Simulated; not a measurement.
## Formation energy and levels of the substitutional impurity Ta_Al in AlN (F-43m)

Wanted: the transition levels of a substitutional impurity in AlN (F-43m), from a cell of 54 host atoms with 1 Al taken out and 1 Ta put in.

Main program and level: unnamed code; place-levels on r2SCAN runs: charge-transition levels and formation energies with image-charge correction and potential alignment at the atomic sites; PAW set soft_1.

## 1. Starting point

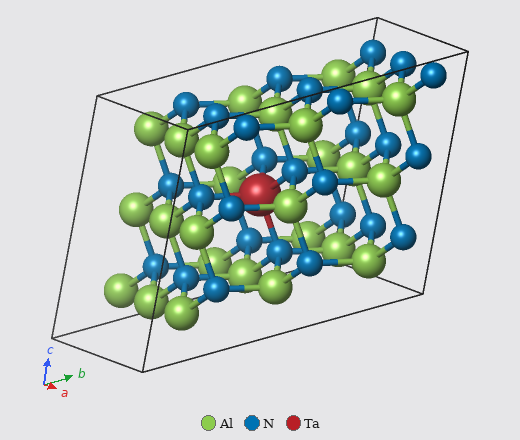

Start, viewed slightly off an axis; aluminium green, nitrogen blue, tantalum red.

The cell holds 54 atoms: 26 Al, 27 N and 1 Ta. Cell: a = 9.269 Å, b = 9.269 Å, c = 9.269 Å, α = 60.0°, β = 60.0°, γ = 60.0°. It derives from AlN (space group F-43m). Nearest the centre at fractional (0.333, 0.667, 0.667): Ta35 at 0.00 Å, N34 at 1.89 Å, N30 at 1.89 Å, N18 at 1.89 Å, N36 at 1.89 Å, Al23 at 3.09 Å, Al31 at 3.09 Å, Al5 at 3.09 Å.

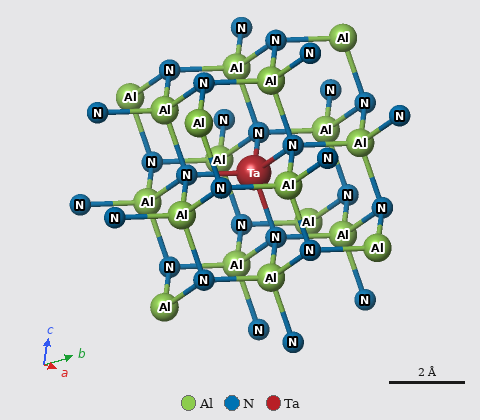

The atoms within 5 Å of the centre.

As a file:

```xyz
54
Lattice="0.0000 6.5542 6.5542 6.5542 0.0000 6.5542 6.5542 6.5542 0.0000" Properties=species:S:1:pos:R:3 pbc="T T T"
Al    0.0000    0.0000    0.0000
N     1.0924    1.0924    1.0924
Al    2.1847    2.1847    0.0000
N     3.2771    3.2771    1.0924
Al    4.3695    4.3695    0.0000
N     5.4618    5.4618    1.0924
Al    2.1847    0.0000    2.1847
N     3.2771    1.0924    3.2771
Al    4.3695    2.1847    2.1847
N     5.4618    3.2771    3.2771
Al    6.5542    4.3695    2.1847
N     7.6466    5.4618    3.2771
Al    4.3695    0.0000    4.3695
N     5.4618    1.0924    5.4618
Al    6.5542    2.1847    4.3695
N     7.6466    3.2771    5.4618
Al    8.7389    4.3695    4.3695
N     9.8313    5.4618    5.4618
Al    0.0000    2.1847    2.1847
N     1.0924    3.2771    3.2771
Al    2.1847    4.3695    2.1847
N     3.2771    5.4618    3.2771
Al    4.3695    6.5542    2.1847
N     5.4618    7.6466    3.2771
Al    2.1847    2.1847    4.3695
N     3.2771    3.2771    5.4618
Al    4.3695    4.3695    4.3695
N     5.4618    5.4618    5.4618
Al    6.5542    6.5542    4.3695
N     7.6466    7.6466    5.4618
Al    4.3695    2.1847    6.5542
N     5.4618    3.2771    7.6466
Al    6.5542    4.3695    6.5542
N     7.6466    5.4618    7.6466
Ta    8.7389    6.5542    6.5542
N     9.8313    7.6466    7.6466
Al    0.0000    4.3695    4.3695
N     1.0924    5.4618    5.4618
Al    2.1847    6.5542    4.3695
N     3.2771    7.6466    5.4618
Al    4.3695    8.7389    4.3695
N     5.4618    9.8313    5.4618
Al    2.1847    4.3695    6.5542
N     3.2771    5.4618    7.6466
Al    4.3695    6.5542    6.5542
N     5.4618    7.6466    7.6466
Al    6.5542    8.7389    6.5542
N     7.6466    9.8313    7.6466
Al    4.3695    4.3695    8.7389
N     5.4618    5.4618    9.8313
Al    6.5542    6.5542    8.7389
N     7.6466    7.6466    9.8313
Al    8.7389    8.7389    8.7389
N     9.8313    9.8313    9.8313
```

Known beforehand: the electronic dielectric constant, 4.64, and the static one, 8.51, computed on the host (DFPT, PBEsol, on the r2SCAN cell), and a cell off the functional's own equilibrium shifts the ionic part.

The cell's shortest repeat is 9.3 Å.

## 2. Charge states

A transition level is the Fermi level at which two charge states cost the same, so each charge needs its own total energy, at its own relaxed structure.

Each atom starts 0.05 Å or so off its site in a random direction: a symmetric start keeps its symmetry, and would miss off-centre moves and Jahn–Teller distortions. Forces are taken at one point at (¼, ¼, ¼). The cell holds 1 electron more than the neutral one, with a uniform background that keeps it neutral on the whole. The electron count is odd, so at least one spin is unpaired; this run locks the moment at 1 μB.

The sampling was tested on the host first: at the k-points planned (1x1x1 shifted 0.25 0.25 0.25) its energy lies 0.045 eV an atom from the dense-mesh value, so the final energies take a denser sampling.

One state's input; the others differ in charge, spin, start and seed, and in occupations where the table says so.

Input file qm1_M1.relax/input.yaml:

```yaml
crystal:
  lattice:
    - [0.0, 2.18472995, 2.18472995]
    - [2.18472995, 0.0, 2.18472995]
    - [2.18472995, 2.18472995, 0.0]
  atoms:
    - { symbol: Al, position: [0.0, 0.0, 0.0] }
    - { symbol: "N", position: [0.25, 0.25, 0.25] }
  supercell: [3, 3, 3]
  defects: [{ substitution: { at: 34, symbol: Ta } }]
total_charge: -1
basis:
  ecutwfc: 500
  xc_grid: 2
hamiltonian:
  xc: r2scan
  pseudopotentials: { kind: paw, paw: { folder: soft_1 } }
kpoints:
  mp_grid: { grid: [1, 1, 1], shift: [0.25, 0.25, 0.25] }
magnetization:
  spin_polarized: true
  initial_magnetization: 1
  spin_locking: { lock_magnetization: hard }
scf:
  occupations: { method: fixed }
  max_iter: 60
output:
  forces: true
  charged_corrections: { epsilon: 4.64, static_epsilon: 8.51 }
relax:
  f_tol: 0.02
  max_steps: 80
  random_displacement: { amplitude: 0.05, seed: 9311 }
checkpoint:
  write: "../qm1_M1.relax.run"
  compress: false
  write_wavefunctions: true
  write_every: 100000
```

On the command line:

```bash
> dft run input.yaml --threads 4 --pin off --max-ram 7536MiB --backend cpu --events-out ev --progress --plain --runs-dir out
```

Defect states can disperse in a cell of this size, so the energy is taken again at a 2×2×2 shifted mesh, on the relaxed structure.

The run of this state that the levels use, under r2SCAN:

Input file qm1_M1.point/input.yaml:

```yaml
crystal:
  checkpoint: "../qm1_M1.relax.run"
  host: checkpoint
total_charge: -1
basis:
  ecutwfc: 500
  xc_grid: 2
hamiltonian:
  xc: r2scan
  pseudopotentials: { kind: paw, paw: { folder: soft_1 } }
kpoints:
  mp_grid: { grid: [2, 2, 2], shift: [0.5, 0.5, 0.5] }
magnetization:
  spin_polarized: true
  initial_magnetization: 1
  spin_locking: { lock_magnetization: hard }
scf:
  occupations: { method: fermi_dirac, width: 0.01 }
  max_iter: 60
output:
  forces: true
  eigenvalues: true
  charged_corrections:
    epsilon: 4.64
    static_epsilon: 8.51
    defect_position: [0.333333, 0.666667, 0.666667]
  eigenstates: { localisation: true }
  populations: true
  efg: {}
checkpoint:
  read: "../qm1_M1.relax.run"
  write: "../qm1_M1.point.run"
  compress: false
  write_wavefunctions: false
  write_every: 100000
```

Relaxations under r2SCAN at one point at (¼, ¼, ¼); times on 4 threads of Arm Neoverse V1, shared host:

| charge | moment (μB) | occupations | outcome | steps | largest displacement against the far atoms (Å) | time |
| --- | --- | --- | --- | --- | --- | --- |
| −1 | 1 | fixed | converged | 11 | 0.27 | 4.4 min |
| 0 | 0 | fixed | converged | 7 | 0.30 | 64 s |
| +1 | 1 | fixed | converged | 7 | 0.18 | 2.4 min |
| +2 | 0 | fixed | converged | 6 | 0.07 | 56 s |

Single points under r2SCAN at a 2×2×2 shifted mesh; times on 4 threads of Arm Neoverse V1, shared host:

| charge | moment (μB) | occupations | outcome | time |
| --- | --- | --- | --- | --- |
| −1 | 1 | fermi-dirac | converged | 2 min |
| 0 | 0 | fermi-dirac | converged | 51 s |
| +1 | 1 | fermi-dirac | converged | 2.1 min |
| +2 | 0 | fermi-dirac | converged | 49 s |

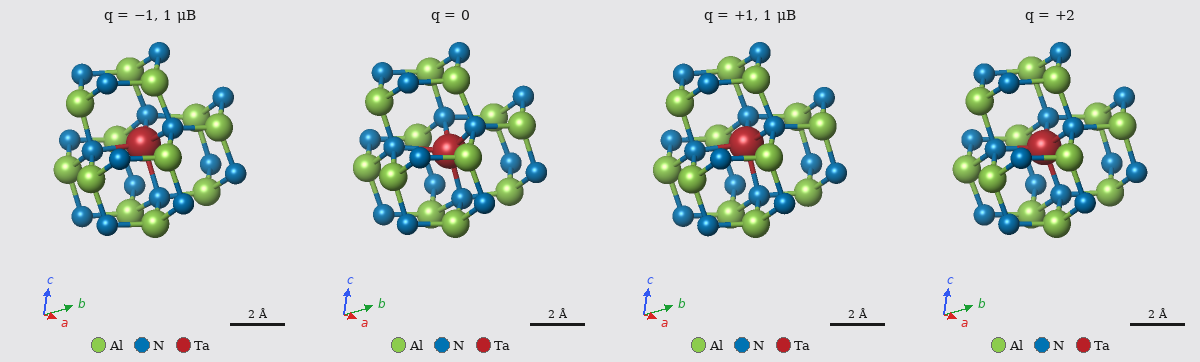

The structures near the centre after relaxation with r2SCAN, by charge.

Distances (Å) from Ta35 to the nearest atoms after relaxation with r2SCAN:

| charge | moment (μB) | 1. | 2. | 3. | 4. | 5. | 6. |
| --- | --- | --- | --- | --- | --- | --- | --- |
| −1 | 1 | N 1.91 | N 2.11 | N 2.12 | N 2.12 | Al 2.92 | Al 2.93 |
| 0 | 0 | N 1.92 | N 1.93 | N 2.13 | N 2.13 | Al 2.94 | Al 2.95 |
| +1 | 1 | N 1.93 | N 1.94 | N 2.04 | N 2.04 | Al 3.04 | Al 3.04 |
| +2 | 0 | N 1.93 | N 1.93 | N 1.93 | N 1.94 | Al 3.14 | Al 3.14 |

## 3. Levels against the band edges, r2SCAN

A charged cell interacts with its images and the background, and its potential has another zero than the host's. place-levels removes the first by a point-charge model, screened by the static dielectric constant since the ions have relaxed around the charge, and the second by comparing potentials at atoms far from the defect.

The host is a run of the defect-free crystal in the same cutoffs, grids and k-points, so that basis and sampling errors cancel in part in the differences. The host is run in a cell of 2 atoms on a matching mesh. Its band edges are searched through the zone by a band path, so the gap is smaller than, or equal to, that on the mesh. Chemical potentials are energies per atom of Al (fcc) and Ta (bcc), run with the same functional and cutoff.

Input file levels.point.yaml:

```yaml
host:
  run: host.point.run
states: [qm1_M1.point.run, q0.point.run, qp1_M1.point.run, qp2.point.run]
geometry_from:
  qm1_M1.point.run: qm1_M1.relax.run
  q0.point.run: q0.relax.run
  qp1_M1.point.run: qp1_M1.relax.run
  qp2.point.run: qp2.relax.run
  host.point.run: host.relax.run
chemical_potentials:
  Al:
    energy: -540.418346
    dataset: <sha256 of the dataset>
  Ta:
    energy: -9945.170238
    dataset: "<sha256 of the dataset>"
epsilon: 4.64
static_epsilon: 8.51
vertical:
  - { from: qm1_M1.point.run, to: qm1_M1.point_neutral.run }
  - { from: qp1_M1.point.run, to: qp1_M1.point_neutral.run }
  - { from: qp2.point.run, to: qp2.point_neutral.run }
```

On the command line:

```bash
> dft place-levels levels.point.yaml -- --threads 4 --pin off --max-ram 7536MiB
```

Numbers of over 12 decimals in the logs are rounded to 6 here.

What it wrote:

```text
[... repeated set-up lines and file paths are left out, and long positions are rounded to six places ...]
(+2/+1) 3.009 eV above the valence edge, 0.909 eV under the conduction edge
(+1/0) 3.640 eV above the valence edge, 0.279 eV under the conduction edge
(0/-1) 3.922 eV above the valence edge, in the conduction band
formation energy of charge +2: -1.780 eV with the Fermi level at the valence edge
formation energy of charge +1: +1.228 eV with the Fermi level at the valence edge
formation energy of charge 0: +4.868 eV with the Fermi level at the valence edge
formation energy of charge -1: +8.790 eV with the Fermi level at the valence edge
vertical -1 to 0: no energy, since no alignment is typed
  the change from vertical[0].from (qm1_M1.point.run) to vertical[0].to (qm1_M1.point_neutral.run): by its potential at epsilon 4.64 it stands at 0.277 0.697 0.695, with an rms radius of about 2.1 Å (1.0 1.3 1.3 Å across the planes of the cell's vectors); [...]
vertical +1 to 0: no energy, since no alignment is typed
  the change from vertical[1].from (qp1_M1.point.run) to vertical[1].to (qp1_M1.point_neutral.run): by its spins about the atoms it stands at 0.346 0.660 0.659, with an rms radius of about 2.4 Å (1.1 1.5 1.5 Å across the planes of the cell's vectors); [...]
vertical +2 to 0: no energy, since no alignment is typed
  the change from vertical[2].from (qp2.point.run) to vertical[2].to (qp2.point_neutral.run): by its potential at epsilon 4.64 it stands at 0.354 0.687 0.688, with an rms radius of about 3.3 Å (1.9 1.9 1.9 Å across the planes of the cell's vectors); [...]
  edges by r2scan, gap 3.918 eV; the host is sampled to repeats of 18.54 Å
  the defect's cells are sampled to repeats of 18.54 Å, like sampling
  charge +2: -34487.7680 eV with its correction of +1.971 eV, at epsilon 8.51, aligned at sites: +0.3934 eV, mean over 19 atomic sites at or beyond 4.63 Å from the host's site at [0.3332, 0.6666, 0.6666] by the defect at [0.3333, 0.6667, 0.6667], with [...]
  charge +1: -34478.0583 eV with its correction of +0.714 eV, at epsilon 8.51, aligned at sites: +0.4182 eV, mean over 19 atomic sites at or beyond 4.63 Å from the host's site at [0.3332, 0.6666, 0.6666] by the defect at [0.3333, 0.6667, 0.6667], with [...]
  charge 0: +0.000 eV for its dipole among its images, +0.000 omitted
  charge -1: -34457.0956 eV with its correction of -0.230 eV, at epsilon 8.51, aligned at sites: +0.5254 eV, mean over 19 atomic sites at or beyond 4.63 Å from the host's site at [0.3332, 0.6666, 0.6666] by the defect at [0.3333, 0.6667, 0.6667], with [...]
  of states[3] (qp2.point.run): it parts from the run at its places by a charge that spreads by about 1.9 Å along one vector (1.3 Å or more is wide), by its potential at epsilon 4.64, taken for that of held ions (one typed too small widens it), where the cell [...]
  of states[2] (qp1_M1.point.run): it parts from the run at its places by a charge that spreads by about 1.5 Å along one vector (1.3 Å or more is wide), by the spins about the atoms, where the cell does not tell a trapped carrier from a band state. [...]
  of states[1] (q0.point.run): its alignment with the host at atomic sites is doubtful: the mean over the far sites moves by +0.0644 eV from their farther parts to their nearer, more than 0.05 eV. [...]
  of states[0] (qm1_M1.point.run): its alignment with the host at atomic sites is doubtful: the mean over the far sites moves by +0.1518 eV from their farther parts to their nearer, more than 0.05 eV. [...]
  of vertical[0].from (qm1_M1.point.run): stability_check_not_made
  of vertical[1].from (qp1_M1.point.run): stability_check_not_made; [...]
  of vertical[2].from (qp2.point.run): it parts from the run at its places by a charge that spreads by about 1.9 Å along one vector (1.3 Å or more is wide), by its potential at epsilon 4.64, taken for that of held ions (one typed too small widens it), where [...]
  vertical[2].to (qp2.point_neutral.run): levels filled in part (TS 0.007 eV): its energy is of no whole electron's
```

The job ended after 0.45 s (4 threads of Arm Neoverse V1, shared host).

Levels between the charges placed, in eV above the valence top:

|  | gap (eV) | (+2/+1) | (+1/0) | (0/−1) |
| --- | --- | --- | --- | --- |
| r2SCAN | 3.92 | 3.01 | 3.64 | 3.92 |

Corrections by state:

| charge | moment (μB) | image terms and alignment (eV) | band filling (eV) | ε used | over the lowest of its charge, as the program ranks them, band filling apart (eV) |
| --- | --- | --- | --- | --- | --- |
| +2 | 0.0 | 1.971 | - | 8.51 | 0.000 |
| +1 | 1.0 | 0.714 | - | 8.51 | 0.000 |
| 0 | 0.0 | 0.000 | - | - | 0.000 |
| −1 | 1.0 | -0.230 | - | 8.51 | 0.000 |

The charged structures listed were also run neutral, and place-levels reads from each pair, by the potential or the spins, how wide the charge is by which they differ; that can be the carrier of either run.

| charge | rms radius (Å) | spread where it is widest against the cell (Å) | wide from (Å) | reading |
| --- | --- | --- | --- | --- |
| +2 | 3.3 | 1.92 | 1.31 | wide |
| +1 | 2.4 | 1.47 | 1.31 | wide |
| −1 | 2.1 | 1.26 | 1.31 | narrow |

The neutral runs of these pairs need not share the spin of the lowest neutral state, and very wide values only mean spread over the cell.

From the program's caveats on the states, each cut to its opening words:

- charge +2: it parts from the run at its places by a charge that spreads by about 1.9 Å along one vector (1.3 Å or more is wide), by its potential at epsilon 4.64, taken [...]
- charge +2: its alignment with the host at atomic sites is doubtful: the mean over the far sites moves by -0.1249 eV from their farther parts to their nearer, more than [...]
- charge +1 (1 μB): it parts from the run at its places by a charge that spreads by about 1.5 Å along one vector (1.3 Å or more is wide), by the spins about the atoms, where the [...]
- charge +1 (1 μB), −1 (1 μB): flagged: stability check not made
- charge 0: its alignment with the host at atomic sites is doubtful: the mean over the far sites moves by +0.0644 eV from their farther parts to their nearer, more than [...]
- charge 0: its displacements don't fall off away from the defect: farther atoms stand 0.016 Å off the host's places
- charge −1 (1 μB): its alignment with the host at atomic sites is doubtful: the mean over the far sites moves by +0.1518 eV from their farther parts to their nearer, more than [...]

The host's formation energy from the elements is -1.603 eV per atom; it sets how far the chemical potentials can move.

Limit set by the element alone; other compounds of these elements are not counted. Chemical potentials from the elements' reference states: Al 0.00 eV, N -3.21 eV, Ta 0.00 eV. Formation energy by charge state (Al-rich; gap 3.92 eV):

| charge | at valence top (eV) | at conduction bottom (eV) | correction included (eV) |
| --- | --- | --- | --- |
| +2 | -1.78 | 6.06 | 1.97 |
| +1 | 1.23 | 5.15 | 0.71 |
| 0 | 4.87 | 4.87 | 0.00 |
| −1 | 8.79 | 4.87 | -0.23 |

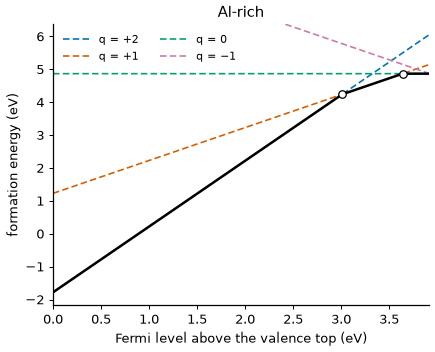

Formation energy against Fermi level; the thick line follows the lowest charge state and circles mark the transition levels.

Limit set by the element alone; other compounds of these elements are not counted. Chemical potentials from the elements' reference states: N 0.00 eV, Al -3.21 eV, Ta 0.00 eV. Formation energy by charge state (N-rich; gap 3.92 eV):

| charge | at valence top (eV) | at conduction bottom (eV) | correction included (eV) |
| --- | --- | --- | --- |
| +2 | -4.99 | 2.85 | 1.97 |
| +1 | -1.98 | 1.94 | 0.71 |
| 0 | 1.66 | 1.66 | 0.00 |
| −1 | 5.58 | 1.67 | -0.23 |

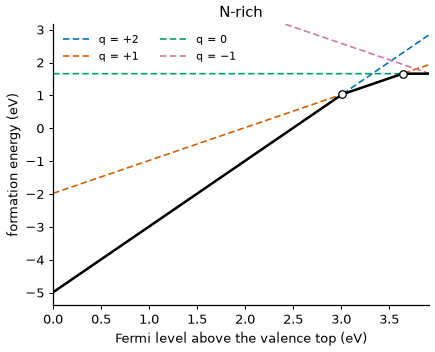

Formation energy against Fermi level; the thick line follows the lowest charge state and circles mark the transition levels.

## 4. The same at the relaxations' own k-points

The relaxations' own energies give the levels at their sampling, for comparison.

Input file levels.relax_mesh.yaml:

```yaml
host:
  run: host.relax.run
states: [qm1_M1.relax.run, q0.relax.run, qp1_M1.relax.run, qp2.relax.run]
chemical_potentials:
  Al:
    energy: -540.418346
    dataset: <sha256 of the dataset>
  Ta:
    energy: -9945.170238
    dataset: "<sha256 of the dataset>"
```

On the command line:

```bash
> dft place-levels levels.relax_mesh.yaml -- --threads 4 --pin off --max-ram 7536MiB
```

What it wrote:

```text
(+2/+1) 2.931 eV above the valence edge, 0.939 eV under the conduction edge
(+1/0) 3.484 eV above the valence edge, 0.386 eV under the conduction edge
(0/-1) 4.162 eV above the valence edge, in the conduction band
formation energy of charge +2: -2.020 eV with the Fermi level at the valence edge
formation energy of charge +1: +0.912 eV with the Fermi level at the valence edge
formation energy of charge 0: +4.396 eV with the Fermi level at the valence edge
formation energy of charge -1: +8.557 eV with the Fermi level at the valence edge
  edges by r2scan, gap 3.870 eV; the host is sampled to repeats of 9.27 Å
[... the lines on each state left out ...]
```

The job ended after 0.13 s (4 threads).

Levels between neighbouring charges, in eV above the valence top:

|  | gap (eV) | (+2/+1) | (+1/0) | (0/−1) |
| --- | --- | --- | --- | --- |
| one point at (¼, ¼, ¼) | 3.87 | 2.93 | 3.48 | 4.16 |
| a 2×2×2 shifted mesh | 3.92 | 3.01 | 3.64 | 3.92 |

Going from one point at (¼, ¼, ¼) to a 2×2×2 shifted mesh moves the levels that carry no band-filling term by up to 0.24 eV and formation energies against the elements by up to 0.47 eV.

## 5. Results

```json
{
  "gap of the host": "3.92 eV (r2SCAN)",
  "level (plus 2/plus 1)": "3.01 eV above the valence top",
  "level (plus 1/0)": "3.64 eV above the valence top",
  "level (0/minus 1)": "3.92 eV above the valence top, at the conduction bottom",
  "lowest of the charges placed, just above the valence top (0.02 eV)": "+2",
  "lowest of the charges placed, just below the conduction bottom (0.02 eV)": "0",
  "lowest formation energy at mid-gap of the charges run, Al-rich": "2.14 eV",
  "lowest formation energy at mid-gap of the charges run, N-rich": "-1.07 eV"
}
```

What this shows: Of the charges placed (−1, 0, +1 and +2), the lowest changes at 3.01 eV (+2/+1) and 3.64 eV (+1/0) above the valence top, in a gap of 3.92 eV. (+2/+1) and (+1/0) lie nearer to a band edge than the share of the finite-size correction in them (1.26 and 0.71 eV), and that correction holds for a localised charge alone. (0/−1) lies 0.00 eV from a band edge, less than the doubt on such levels. Charges above +2 were not placed, so these runs say nothing of levels that involve them. States placed: +2 at 0 μB; +1 at 1 μB; 0 at 0 μB; −1 at 1 μB. Other spin states or structures, where not listed, weren't placed. Corrections reach 2.0 eV, so the cell is small for these charges and their levels are rough. Ta is taken at its element; compounds, which aren't counted here, bound the chemical potentials and would shift these formation energies. Going from one point at (¼, ¼, ¼) to a 2×2×2 shifted mesh moves the levels that carry no band-filling term by up to 0.24 eV and formation energies against the elements by up to 0.47 eV. The program doubts the alignment of potentials for at least one state, a sign that the cell is small. Limits: r2SCAN makes the gap too small and tends to spread out bound carriers; where a gas molecule sets a chemical potential or the host's formation energy, its binding is uncorrected; spin–orbit coupling, which can matter with heavy atoms, is left out; force components of up to 0.50 eV/Å remain in a run at the final settings.

[Logs are printed without paths, hosts, clocks, repeated set-up lines and the standing remarks that a program may print on its own settings, such as how far it seeks lower states.]

[Hosts, paths, dates, database ids (printed as entryN), source tags and the programs' standing remarks are cut or masked in the printed files.]

[Where a table of states has a column of steps, it counts the stored structures, which are thinned; the runs took as many ionic steps or more.]

[A defect's name tells the site on which it was built; relaxed atoms can leave that site.]

[For some hosts the program warned that the k-mesh of the response run may be too coarse for force constants and the static dielectric constant; such warnings are not shown here.]
